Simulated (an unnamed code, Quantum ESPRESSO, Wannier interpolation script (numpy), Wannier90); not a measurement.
# Turning the moments of MnHg

Aim: see how the Hall vector of MnHg follows the direction of the moments.

Program: the unnamed code. Level of theory: PBE, plane waves, spinors with spin–orbit coupling; Wannier interpolation. Results are calculated unless marked as measured.

### Step 1. The structure

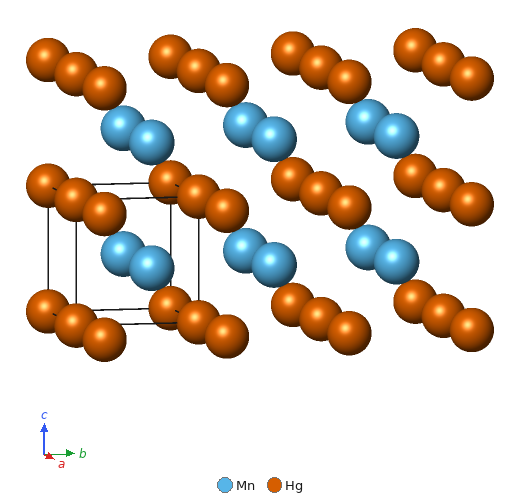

The cell as given, slightly off an axis (manganese blue, mercury orange). 2×3×2 cells are drawn. Some periodic images of atoms are drawn too.

The cell is taken from the Crystallography Open Database. 

### Step 2. SCF on spinors, the unnamed code

Anomalous and spin Hall currents need spin–orbit coupling here, so the states are spinors from the start. The run fixes the density and the energy scale for the windows of the Wannier step. With the coupling on, the direction of the moments lowers the symmetry and decides which components may be finite. A path through the zone is solved too, as a test for the model.

Starting order: parallel moments, majority spin along (0.00, 0.00, 1.00).

Contents of input.yaml:

```yaml
crystal:
  lattice:
    - [3.288, 0.0, 0.0]
    - [0.0, 3.288, 0.0]
    - [0.0, 0.0, 3.313]
  atoms:
    - { symbol: Mn, position: [0.5, 0.5, 0.5], spin: 3.5, spin_axis: [0.0, 0.0, 1.0] }
    - { symbol: Hg, position: [0.0, 0.0, 0.0] }
kpoints:
  mp_grid: { grid: [6, 6, 6] }
  band_path:
    path:
      - [0.0, 0.0, 0.0]
      - [0.0, 0.5, 0.0]
      - [0.5, 0.5, 0.0]
      - [0.0, 0.0, 0.0]
      - [0.0, 0.0, 0.5]
      - [0.0, 0.5, 0.5]
    npoints: 15
scf:
  occupations: { method: fermi_dirac, width: 0.05 }
  n_extra_bands: 19
  max_iter: 120
hamiltonian:
  xc: pbe
  pseudopotentials: { kind: nc_fr }
magnetization:
  noncollinear: true
  spin_orbit: true
basis:
  ecutwfc: 1040.0
output:
  write_bands: true
  eigenvalues: true
checkpoint:
  write: ck
```

Launch:

```console
> dft run input.yaml --threads 2 --pin off --max-ram 6144MiB --backend cpu --events-out ev --progress --plain --runs-dir out
```

Numbers of over 12 decimals in the logs are rounded to 6 here.

Log:

```text
Warning: basis.ecutwfc = 1040 eV is below the records' recommended 1306.14654 eV, and the density's cutoff is lower with it unless basis.ecutrho_ratio is high enough to keep the records' density cutoff: compare with a run at a higher cutoff
scf.n_extra_bands = 19 over 35 filled bands (N_el = 35.0): the run solves 54 bands
Engine: dft, x86_64-unknown-linux-gnu
Pseudopotentials: kind: nc_fr
[...]
k-point 0: bands = [... 31 lower, 14.4161, 14.4612, 17.0053, 17.0337, 18.1574, 18.2095, 18.2302, 20.5929, ... 15 higher]
  k-point 1: bands = [... 31 lower, 14.2529, 14.3588, 16.7669, 16.9072, 17.7087, 17.8760, 18.1572, 18.7597, ... 15 higher]
  k-point 2: bands = [... 31 lower, 13.8943, 14.2387, 14.6912, 15.7187, 16.7001, 17.2281, 17.3667, 18.0489, ... 15 higher]
  k-point 39: bands = [... 31 lower, 14.7413, 14.9731, 15.2176, 17.0501, 17.1716, 18.6517, 18.6588, 20.1254, ... 15 higher]
[key lines of the parts left out:]
SCF converged after 11 iterations
Magnetization: |M| = 3.9757 μB,  M = (+0.0000, +0.0000, +3.9757) μB
Free energy (F): -7503.406643 eV
Fermi energy:    16.705867 eV
```

Elapsed: 32 s, on 2 threads of Intel Xeon 6975P-C (Granite Rapids), shared host; peak memory 0.81 GiB.

Read from the output:

* Fermi energy: 16.71 eV
* magnetization: 3.976 μB

The run ends ferromagnetic, in the typed pattern.

The cutoff lies under the one recommended for these potentials, to save time; total energies need not be converged at it.

### Step 3. Overlaps and projections

The dense sums are done on a tight-binding model made from this coarse mesh. The frozen window covers the Fermi energy, where the model has to be best; the outer window reaches high to give the trial orbitals states to project on.

Trial orbitals: Mn 4s, Mn 4p, Mn 3d, Hg 6s, Hg 6p and Hg 5d (36 spinor functions). The windows are counted from the Fermi energy of the run before: outer to 36.4 eV above it, frozen to 3.0 eV.

input.yaml, the sections that differ from step 2:

```yaml
kpoints:
  mp_grid: { grid: [6, 6, 6] }
checkpoint:
  read: ck
  post_process_only: true
output:
  wannier:
    kmesh: [4, 4, 4]
    projections:
      - { species: Mn, l: s, shell: 4 }
      - { species: Mn, l: p, shell: 4 }
      - { species: Mn, l: d, shell: 3 }
      - { species: Hg, l: s, shell: 6 }
      - { species: Hg, l: p, shell: 6 }
      - { species: Hg, l: d, shell: 5 }
    seedname: w
    disentanglement:
      window: [6.7, 53.05]
      frozen_window: [6.7, 19.71]
      conv_tol: 1.0e-07
      mix: 0.5
    minimise: true
    conv_tol: 1.0e-05
    max_iter: 1500
    write_tb: true
    ahc: { kmesh: [16, 16, 16], sigma_tolerance_s_per_cm: 25.0 }
# crystal, scf, hamiltonian, magnetization, basis: as in step 2
```

Log:

```text
[...]
Mn: the file doesn't list 4p, so it is added from the neutral free atom
Hg: the file doesn't list 6p, so it is added from the neutral free atom
[...]
Crystal: 2 atoms, lattice volume = 35.817 Å³
Basis set: ecut = 1040 eV, 2761 PW (Γ)
Bands: 54, of which v1, the nominal top of the filled ones, is band 35 counted from 1 (34 counted from 0)
Symmetry: 8 space group operations + 8 with time reversal
[...]
k-point 2: bands = [... 31 lower, 13.8943, 14.2387, 14.6912, 15.7187, 16.7001, 17.2281, 17.3667, 18.0489, ... 15 higher]
  k-point 39: bands = [... 31 lower, 14.7413, 14.9731, 15.2176, 17.0501, 17.1716, 18.6517, 18.6588, 20.1254, ... 15 higher]
Wannier search: line search 1 of at most 1500: gauge-dependent spread (as the search counts it) 16.2045685 Å², largest recent change 5.6e0 Å² and fall left 4.3e-2 Å² against conv_tol 1.0e-5 Å², 0 stops escaped
[key lines of the parts left out:]
Magnetization: |M| = 3.9757 μB,  M = (+0.0000, -0.0000, +3.9757) μB
Free energy (F): -7503.406643 eV
Fermi energy:    16.705867 eV
```

Elapsed: 94 s, on 2 threads; peak memory 1.2 GiB.

Numbers from this step:

```
gauge-invariant spread                         : 25.53 Å²
total spread                                   : 31.56 Å²
line searches of the spread                    : 37
subspace iterations                            : 68
mean miss of frozen states between mesh points : 0.01250 eV
```

The run warns that some states missed the solver's threshold; the test on the path below shows whether that reached the model.

### Step 4. Berry-phase sums

Now the model is summed over the zone. Several meshes show the convergence; the finer ones use the symmetry of the state to skip equivalent points.

A script picks the subspace from the projections, lowers the spread by a short descent, and takes spin and orbital operators from the orthonormalised projections. Pairs of states closer than 0.02 eV are damped in the spin and orbital sums (the key broadening serves the optics alone). Meshes are rounded to multiples of the Wannier mesh, and the results are averaged over the point group, which imposes its zeros and equalities. The tops of the windows are set anew from the energies on the Wannier mesh. The key l_leaves_out drops the listed p shells from the orbital operator. Vectors are given as (σ_yz, σ_zx, σ_xy). The axis is that of the majority spin, which the programs print as a positive magnetization (up less down electrons); the magnetic moment of electrons points against their spin, so papers that count along it give the other sign.

Contents of berry.in:

```
seed = w
model = projections
fermi_energy = 16.70587
temperature = 300
threads = 2
electrons = 19
moments = 0.000 0.000 3.617  0.000 0.000 0.020
meshes = 20 20 20  44 44 44  64 64 64
reduce_mesh = true
outer_window = 6.7 52.88
frozen_window = 6.7 19.71
subspace_iterations = 15
spread_steps = 150
start = atomic
l_leaves_out = 2 5  # p shells of the metals
broadening = 0.1
plane = -0.5 -0.5 -0.0  1 0 0  0 1 0
plane_points = 61
node_window = 0.2
node_mesh = 14
tight_binding_limit = true
bands_file = bands.tsv
path = 0 0 0  0 0.5 0  0.5 0.5 0  0 0 0  0 0 0.5  0 0.5 0.5
check_window = 1.5
```

Launch:

```console
> python berry.py berry.in
```

Log:

```text
Wannier interpolation of Berry-phase quantities

 bands 92, functions 36, k-points 64 (4 4 4), neighbours 6
 states in the outer window: 66 to 75; frozen: 22 to 26
 subspace: Omega_I = 25.4857 A^2 after 15 iterations; least singular value of the projections 1.17e-01; spread descent 149 steps; share on the trial orbitals 0.9876
 total spread 31.5110 A^2
   n      centre (A)                     spread (A^2)
   1    1.6425    2.3162    1.6571     0.9935
   2    0.9232    1.6448    1.6566     1.0305
   3    1.6437    1.6446    0.9883     0.9886
   4    1.6439    1.6443    0.9327     1.0358
   5    2.3162    1.6455    1.6561     0.9934
   6    2.3648    1.6430    1.6564     1.0305
[...]
sums are averaged over 16 operations of the point group (8 with time reversal)
 Fermi level of the model for 19 electrons at 300 K: 16.6378 eV (-68 meV from the typed one)

 bands on the path within 1.5 eV of the Fermi level: miss against the run's own, r.m.s. 20.7 meV, largest 146 meV (682 levels)
 model ready after 16 s

 anomalous Hall conductivity at the Fermi level (S/cm)
   mesh            T = 0: yz          zx          xy    |  T: yz          zx          xy       seconds   points summed
   20   20   20          0.0         0.0       -34.5  |         0.0         0.0       -25.1       9.0      8000
   44   44   44          0.0         0.0       -33.0  |         0.0         0.0        17.1       8.8      8064
   64   64   64          0.0         0.0        -9.4  |         0.0         0.0         7.1      28.9     25920
 mesh 20 20 20: spin Hall z:xy x:yz y:zx     101.5      -8.0     -52.4; orbital    1005.1    1019.1    1070.0; Nernst   0.000   0.000  -0.507
 mesh 44 44 44: spin Hall z:xy x:yz y:zx     111.7     -21.4     -66.2; orbital    1005.8    1001.4    1043.9; Nernst   0.000   0.000  -0.285
 mesh 64 64 64: spin Hall z:xy x:yz y:zx     111.8     -14.8     -72.5; orbital    1005.0     998.6    1044.0; Nernst   0.000   0.000  -0.191
 without the off-diagonal position elements, mesh 44 44 44, at T:         0.0         0.0        27.7
 largest part removed by the averaging on the shifted mesh 20 20 20 (noise of model and mesh): ahc 14, shc 26, ohc 33

 at the Fermi level, T = 300 K: states below 18.999, density of states 1.313 /eV a cell
 anomalous Nernst conductivity yz zx xy (A/(m K)):     0.000     0.000    -0.191
 plasma energies xx yy zz (eV):    6.005    6.005    5.738
 spin moment of the model (muB):    0.000    0.000    3.997
 orbital moment about the atoms (muB):   0.0000   0.0000   0.0108
 spin Hall conductivity ((hbar/e) S/cm); rows current, columns field
   x         0.0        0.0        0.0
             0.0        0.0      -14.8
             0.0       72.5        0.0
   y         0.0        0.0       14.8
             0.0        0.0        0.0
           -72.5        0.0        0.0
   z         0.0      111.8        0.0
          -111.8        0.0        0.0
             0.0        0.0        0.0
 orbital (atom-centred) Hall conductivity ((hbar/e) S/cm); rows current, columns field
   x         0.0        0.0        0.0
             0.0        0.0      998.6
             0.0    -1044.0        0.0
   y         0.0        0.0     -998.6
             0.0        0.0        0.0
          1044.0        0.0        0.0
   z         0.0     1005.0        0.0
         -1005.0        0.0        0.0
             0.0        0.0        0.0
[...]
curvature map on 61 x 61 points: largest |Omega| x y z (A^2)        1.1        1.1       44.8

 touching points of neighbouring bands within 0.2 eV: 28 found (3 s; the search isn't exhaustive)
    k (fractional)              lower band  E-EF (eV)  Chern number
  -0.2761   0.0874   0.0000       19       0.171 line or unresolved
   0.1167   0.1624   0.1615       18       0.178 line or unresolved
   0.0861  -0.2759   0.0000       19       0.172 line or unresolved
   0.1243  -0.1701  -0.1685       18       0.159 line or unresolved
  -0.2713  -0.0475   0.0000       19       0.165 line or unresolved
  -0.0865  -0.2759   0.0000       19       0.172 line or unresolved
   0.2912   0.1540   0.0000       19       0.166 line or unresolved
   0.1397   0.2871   0.0000       19       0.171 line or unresolved
  -0.1618  -0.1165  -0.1611       18       0.179 line or unresolved
  -0.2694   0.0083   0.0000       19       0.162 line or unresolved
  -0.0070  -0.2693   0.0000       19       0.162 line or unresolved
   0.2997   0.1785   0.0000       19       0.140 line or unresolved
   0.1709   0.2969   0.0000       19       0.149 line or unresolved
   0.0000   0.0000  -0.2616       19       0.151       -1
   0.1706  -0.1247   0.1690       18       0.157 line or unresolved
   0.2803  -0.1112   0.0000       19       0.176 line or unresolved
  -0.1082  -0.1528   0.1537       18       0.198 line or unresolved
  -0.1221   0.2828   0.0000       19       0.174 line or unresolved
   0.2754   0.0830   0.0000       19       0.171 line or unresolved
   0.2739   0.0722   0.0000       19       0.169 line or unresolved
   0.0899   0.2765   0.0000       19       0.172 line or unresolved
   0.1114   0.2804   0.0000       19       0.174 line or unresolved
   0.0858   0.2758   0.0000       19       0.171 line or unresolved
   0.2820   0.1189   0.0000       19       0.176 line or unresolved
  -0.1334   0.2855   0.0000       19       0.172 line or unresolved
   0.3013  -0.1827   0.0000       19       0.134 line or unresolved
   0.0000   0.0000   0.2616       19       0.151       +1
  -0.1069   0.2795   0.0000       19       0.174 line or unresolved

 done after 74 s
```

Wall time 75 s (2 threads); peak memory 0.33 GiB; 2.2 min of CPU time.

Counting electrons on the dense mesh moves the Fermi energy by -68 meV from the typed one; the mesh and smearing of the self-consistent run and the miss of the model all enter. All sums of the script use the moved value.

The model follows the run's bands within 1.5 eV of the Fermi energy to 21 meV r.m.s. and 146 meV at worst, inside the 50 and 400 meV that were set as limits.

On the meshes from coarse to fine the Hall conductivity along the spin axis at 300 K reads -25, 17 and 7 S/cm. The value is small, and the last step changes it by about 10.

On the meshes from coarse to fine the spin Hall component z:xy at 300 K reads 102, 112 and 112 (hbar/e) S/cm. The last step changes it by under 1 %, so at the Fermi energy the sum has settled for this model.

T = 300 K, mesh [64, 64, 64]. Table of anomalous Hall conductivity, xy by shift of the Fermi energy, zero at the neutral filling:

| shift of the Fermi energy (eV) | anomalous Hall conductivity, xy (S/cm) |
| --- | --- |
| -1.4 | -181 |
| -1.2 | -237 |
| -1.0 | -294 |
| -0.8 | -395 |
| -0.6 | -282 |
| -0.4 | -220 |
| -0.2 | -72.5 |
| 0.0 | 7.10 |
| 0.2 | -34.3 |
| 0.4 | -146 |
| 0.6 | -329 |
| 0.8 | 223 |
| 1.0 | 124 |
| 1.2 | -6.60 |
| 1.4 | 12.9 |

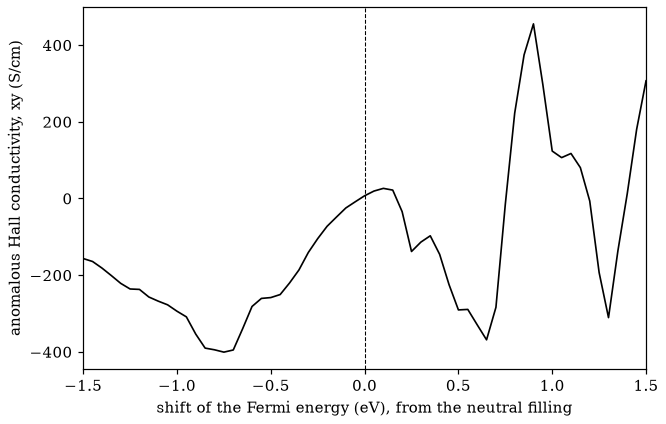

Anomalous Hall conductivity, xy against shift of the Fermi energy.

T = 300 K, mesh [64, 64, 64]. Table of spin Hall conductivity, z:xy by shift of the Fermi energy, zero at the neutral filling:

| shift of the Fermi energy (eV) | spin Hall conductivity, z:xy ((hbar/e) S/cm) |
| --- | --- |
| -1.4 | 220 |
| -1.2 | 150 |
| -1.0 | 142 |
| -0.8 | 168 |
| -0.6 | 174 |
| -0.4 | 163 |
| -0.2 | 138 |
| 0.0 | 112 |
| 0.2 | 27.9 |
| 0.4 | -83.7 |
| 0.6 | -275 |
| 0.8 | -224 |
| 1.0 | -158 |
| 1.2 | -44.5 |
| 1.4 | -74.6 |

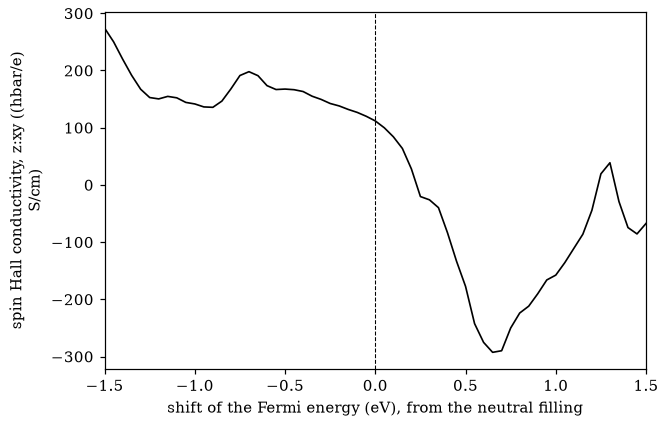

Spin Hall conductivity, z:xy against shift of the Fermi energy.

### Step 5. SCF on spinors, the unnamed code

The moments are set along another axis, and the chain is run anew.

Starting order: parallel moments, majority spin along (1.00, 0.00, 0.00).

input.yaml, the sections that differ from step 3:

```yaml
crystal:
  lattice:
    - [3.288, 0.0, 0.0]
    - [0.0, 3.288, 0.0]
    - [0.0, 0.0, 3.313]
  atoms:
    - { symbol: Mn, position: [0.5, 0.5, 0.5], spin: 3.5, spin_axis: [1.0, 0.0, 0.0] }
    - { symbol: Hg, position: [0.0, 0.0, 0.0] }
kpoints:
  mp_grid: { grid: [6, 6, 6] }
  band_path:
    path:
      - [0.0, 0.0, 0.0]
      - [0.0, 0.5, 0.0]
      - [0.5, 0.5, 0.0]
      - [0.0, 0.0, 0.0]
      - [0.0, 0.0, 0.5]
      - [0.0, 0.5, 0.5]
    npoints: 15
output:
  write_bands: true
  eigenvalues: true
checkpoint:
  write: ck
# scf, hamiltonian, magnetization, basis: as in step 3
```

Launch:

```console
> dft run input.yaml --threads 2 --pin off --max-ram 6144MiB --backend cpu --events-out ev --progress --plain --runs-dir out
```

Log:

```text
[...]
Crystal: 2 atoms, lattice volume = 35.817 Å³
Basis set: ecut = 1040 eV, 2761 PW (Γ)
Bands: 54, of which v1, the nominal top of the filled ones, is band 35 counted from 1 (34 counted from 0)
Symmetry: 4 space group operations + 4 with time reversal
[...]
k-points: 64 of 216 (time reversal used)
[...]
k-point 0: bands = [... 31 lower, 14.4102, 14.4623, 17.0076, 17.0320, 18.1627, 18.1960, 18.2361, 20.5607, ... 15 higher]
  k-point 1: bands = [... 31 lower, 14.1975, 14.3707, 16.7629, 16.9097, 17.7872, 17.8060, 18.1564, 18.7381, ... 15 higher]
  k-point 2: bands = [... 31 lower, 13.8365, 14.2425, 14.6807, 15.7339, 16.7030, 17.2875, 17.2952, 18.0462, ... 15 higher]
  k-point 63: bands = [... 31 lower, 14.7415, 14.9766, 15.2132, 17.0504, 17.1718, 18.6490, 18.6617, 20.1501, ... 15 higher]
[key lines of the parts left out:]
SCF converged after 11 iterations
Magnetization: |M| = 3.9771 μB,  M = (+3.9771, +0.0000, -0.0000) μB
Free energy (F): -7503.406464 eV
Fermi energy:    16.705150 eV
```

Elapsed: 41 s, on 2 threads; peak memory 0.89 GiB.

This step gave:

```
Fermi energy  : 16.71 eV
magnetization : 3.977 μB
```

The run ends ferromagnetic, in the typed pattern.

### Step 6. The Wannier set

The Wannier step is made anew for this run.

Trial orbitals: Mn 4s, Mn 4p, Mn 3d, Hg 6s, Hg 6p and Hg 5d (36 spinor functions). The windows are counted from the Fermi energy of the run before: outer to 36.4 eV above it, frozen to 3.0 eV.

input.yaml, the sections that differ from step 5:

```yaml
kpoints:
  mp_grid: { grid: [6, 6, 6] }
checkpoint:
  read: ck
  post_process_only: true
output:
  wannier:
    kmesh: [4, 4, 4]
    projections:
      - { species: Mn, l: s, shell: 4 }
      - { species: Mn, l: p, shell: 4 }
      - { species: Mn, l: d, shell: 3 }
      - { species: Hg, l: s, shell: 6 }
      - { species: Hg, l: p, shell: 6 }
      - { species: Hg, l: d, shell: 5 }
    seedname: w
    disentanglement:
      window: [6.7, 53.05]
      frozen_window: [6.7, 19.71]
      conv_tol: 1.0e-07
      mix: 0.5
    minimise: true
    conv_tol: 1.0e-05
    max_iter: 1500
    write_tb: true
    ahc: { kmesh: [16, 16, 16], sigma_tolerance_s_per_cm: 50.0 }
# crystal, scf, hamiltonian, magnetization, basis: as in step 5
```

Log:

```text
[...]
Mn: the file doesn't list 4p, so it is added from the neutral free atom
Hg: the file doesn't list 6p, so it is added from the neutral free atom
[...]
Crystal: 2 atoms, lattice volume = 35.817 Å³
Basis set: ecut = 1040 eV, 2761 PW (Γ)
Bands: 54, of which v1, the nominal top of the filled ones, is band 35 counted from 1 (34 counted from 0)
Symmetry: 4 space group operations + 4 with time reversal
[...]
k-point 0: bands = [... 31 lower, 14.4102, 14.4623, 17.0076, 17.0320, 18.1627, 18.1960, 18.2361, 20.5607, ... 15 higher]
  k-point 1: bands = [... 31 lower, 14.1975, 14.3707, 16.7629, 16.9097, 17.7872, 17.8060, 18.1564, 18.7381, ... 15 higher]
  k-point 2: bands = [... 31 lower, 13.8365, 14.2425, 14.6807, 15.7339, 16.7030, 17.2875, 17.2952, 18.0462, ... 15 higher]
  k-point 63: bands = [... 31 lower, 14.7415, 14.9766, 15.2132, 17.0504, 17.1718, 18.6490, 18.6617, 20.1501, ... 15 higher]
[...]
[key lines of the parts left out:]
Magnetization: |M| = 3.9771 μB,  M = (+3.9771, +0.0000, -0.0000) μB
Free energy (F): -7503.406464 eV
Fermi energy:    16.705150 eV
```

Wall time 2 min (2 threads); peak memory 1.2 GiB.

This step gave:

* gauge-invariant spread: 25.54 Å²
* total spread: 31.57 Å²
* line searches of the spread: 32
* subspace iterations: 68
* mean miss of frozen states between mesh points: 0.01251 eV

The run warns that some states missed the solver's threshold; the test on the path below shows whether that reached the model.

(Part 1 of 2 ends here.)

[Logs and program files are shortened in this print: banners, set-up blocks, solver, clock and traceback lines can be left out without a mark of their own.]

[Logs are printed without paths, hosts, clocks, repeated set-up lines and the standing remarks that a program may print on its own settings, such as how far it seeks lower states.]

[Hosts, paths, dates, database ids (printed as entryN), source tags and the programs' standing remarks are cut or masked in the printed files.]

[Where a cell is said to come from a database of computed structures, the database is the Materials Project.]

[Lattice constants of own cells that a recipe calls measured were typed without a cited source.]

[This study's Quantum ESPRESSO runs used version 7.5.]
